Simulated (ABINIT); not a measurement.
# Band structure of KBr

KBr, cubic, space group Pm3̄m (No. 221); a = 4.043 Å. These bands were taken from an LDA calculation by ABINIT (a plane-wave cutoff of 871 eV). Dots are the computed points. Zero is the top of the valence band.

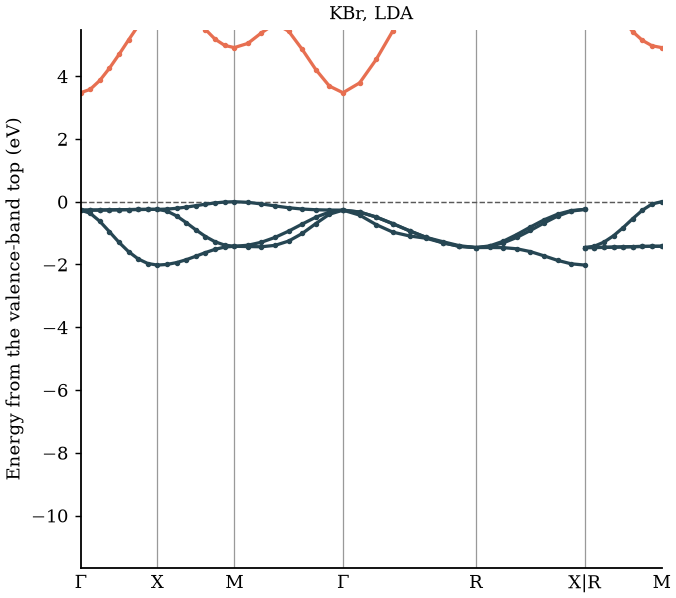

Along this path the valence-band top lies at M and the conduction-band bottom at Γ. The gap between them is 3.47 eV and indirect; the smallest vertical gap is 3.74 eV, at Γ. The top valence bands (3 of them) reach down to −2.0 eV. Gaps from LDA tend to fall short of measured ones, often by a third or more. Spin–orbit coupling isn't included. This is not the usual form of KBr, which has the space group Fm3̄m.

| point | highest filled (eV) | lowest empty (eV) | difference (eV) |
| --- | --- | --- | --- |
| Γ | −0.27 | 3.47 | 3.74 |
| X | −0.24 | 6.14 | 6.39 |
| M | 0.00 | 4.91 | 4.91 |
| R | −1.46 | 7.11 | 8.57 |

Some of these levels lie outside the frame of the plot.

Measured cost of this study's runs, whether or not they are used above (ABINIT, LDA, KBr, 2 atoms, cutoff 32 Ha), all on 4 MPI ranks of Intel Xeon 6975P-C (Granite Rapids), shared host:

| run | k-mesh | wall time |
| --- | --- | --- |
| SCF | 6×6×6 | 8.3 s |
| bands | – | 12 s |

Each time is that of one step. Some steps read the files of earlier runs, which need not all be listed here.
